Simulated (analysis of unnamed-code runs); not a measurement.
# Levels of V_Si(1) in a monolayer of SiAs₂

A Si vacancy (V_Si(1)) in a single layer of SiAs₂, cut from the Pbam crystal, in a cell of 36 atoms before the defect (PBEsol). None of the levels drawn is filled. The number in brackets tells inequivalent sites apart, in the order of the run's input.

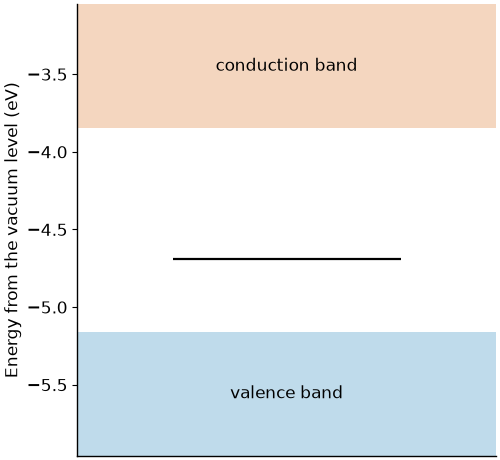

The host's gap runs from 5.16 to 3.85 eV below the vacuum, so it is 1.31 eV wide. PBEsol makes the gap too small as a rule. More than 0.15 eV from its edges the defect has no filled level, and one empty one, 0.47 eV above the valence edge. The neutral defect costs 2.13 eV under As-rich and 2.23 eV under Si-rich conditions. Two more levels (one filled and one empty) lie closer to the band edges and are left out, since in such a cell they can't be told from the host's. The layer was cut from the bulk crystal; whether it can stand alone isn't tested. These are one-particle levels of the neutral defect at the zone centre; they show where charge could go, not at which Fermi level the charge changes.

Values given without a source come from calculations.

Wall times in the study that this comes from, which may hold more runs than are used here (PBEsol, cutoff 420 eV), all on 4 threads of Intel Xeon 6975P-C (Granite Rapids), shared host:

| run | formula | atoms | k-mesh | wall time |
| --- | --- | --- | --- | --- |
| cell relaxation | SiAs2 | 12 | 9×3×1 | 2.4 min |
| SCF | SiAs2 | 36 | 1×1×1 | 7.9 s |
| SCF | SiAs2 | 36 | 2×2×1 | 26 s |
| relaxation of atoms | SiAs2 | 36 | 2×2×1 | 95 s |
| SCF and bands | SiAs2 | 12 | 6×2×1 | 2.3 min |
| relaxation of atoms | Si11As24 | 35 | 2×2×1 | 6.4 min |
| SCF and DOS | Si11As24 | 35 | 2×2×1 | 2.3 min |
